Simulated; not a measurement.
# AlSi+ (quintet): inputs that go wrong

2 inputs are run for AlSi+ (quintet) as typed; the log has to tell whether the result can be used and what must change.

The runs use an electronic-structure code, Gaussian basis; the settings change from run to run.

16 further runs of the same task are left out: 7 that didn't finish, 9 set aside as unsound or not needed. Runs told in other sessions of the task aren't counted.

### Step 1. What is computed

The geometry is a PBE0/def2-TZVP stationary point (not a proven minimum) of the parent state, kept for this charge and spin.

2 atoms, charge 1, spin multiplicity 5.

Atoms are counted from 1 here; the program's logs count them from 0.

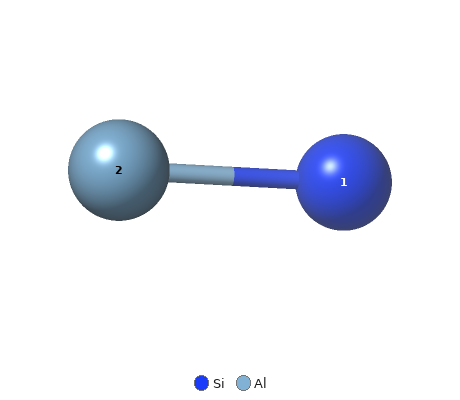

The geometry (silicon blue, aluminium light blue); atoms are numbered from 1 in the order of the file.

### Step 2. Input 1

Input file in.yaml:

```yaml
crystal:
  periodic: [false, false, false]
  atoms:
    - {symbol: Si, position_ang: [0.000000, 0.000000, 0.000000]}
    - {symbol: Al, position_ang: [0.000000, 0.000000, 2.416200]}
basis:
  gaussian: {orbitals: cc-pVDZ, point_charges: [{charge: 1.00, position_ang: [4.114, 0.787, 0.128]}]}
total_charge: 1
magnetization: {spin_polarized: false, initial_magnetization: 4}
correlation: {method: fic_mrcisd_q, electrons: outside_noble_gas, active_space: {window: {electrons: 7, orbitals: 6}}}
accuracy: high
scf: {lower_state_search: off}
```

Started as:

```
$ dft run in.yaml --threads 1 --pin off --events-out ev --progress --plain --max-ram 2393MiB
```

Log:

```text
Functional definition: HF
  name "HF"
  cite "Fock, Z. Phys. 61, 126 (1930) doi:10.1007/BF01340294"
  parent pbe
  exchange = exact_x
  correlation = 0
these checks for a lower state are left out or cut short: stability, starts, cluster_reference, orbital_swaps, neighbouring_geometries, increment
690 factors; integrals over basis functions are off by at most 3.8e-9 eV
mean field evaluation 1: about -14431.1898 eV, gradient 7.8e0 eV
mean field evaluation 2: about -14431.3536 eV, gradient 7.7e0 eV
mean field evaluation 4: about -14432.1462 eV, gradient 1.6e0 eV
mean field evaluation 8: about -14432.2139 eV, gradient 3.6e-1 eV
mean field evaluation 16: about -14432.2262 eV, gradient 3.6e-5 eV
mean field -14432.22620185 eV, -530.3745304038 hartree, gradient 2.4e-8 eV, S^2 6.000000; 0 other end points of the search recorded, 0 dependent functions left out
reference -14432.22620185 eV, -530.3745304038 hartree; 15, 11 occupied and 21, 25 virtual orbitals, 690 factors
Error: 7 electrons in 6 orbitals form no window around the highest filled level of the reference
```

Run time: 0.75 s. Hardware: 1 thread of Arm Neoverse N1, shared host.

Diagnosis: The run stopped with an error. The active window can't be built from these electrons and orbitals. Cure: choose counts that fit the spin, the electrons and the basis.

### Step 3. Input 2

Input file in.yaml:

```yaml
crystal:
  periodic: [false, false, false]
  atoms:
    - {symbol: Si, position_ang: [0.000000, 0.000000, 0.000000]}
    - {symbol: Al, position_ang: [0.000000, 0.000000, 2.416200]}
basis:
  gaussian: {orbitals: cc-pVDZ}
total_charge: 1
magnetization: {spin_polarized: false, initial_magnetization: 4}
correlation: {method: fic_mrcisd_q, electrons: outside_noble_gas, active_space: {window: {electrons: 6, orbitals: 6}, places: [1, 2]}}
```

The command is unchanged.

Log:

```text
Error: invalid value for `correlation.active_space`: name one of window, places and ras
```

Wall time 0.03 s (1 thread of Arm Neoverse N1, shared host).

**Diagnosis.** The run was refused. The active space is defined twice. Cure: keep one definition.

### Step 4. Summary

| input | level | ended | cause | time |
| --- | --- | --- | --- | --- |
| 1 | MRCISD+Q(7,6)/cc-pVDZ | stopped by an error | the active window can't be built from these electrons and orbitals | 0.75 s |
| 2 | MRCISD+Q(6,6)/cc-pVDZ | refused | the active space is defined twice | 0.03 s |

1 stopped by an error, 1 refused.
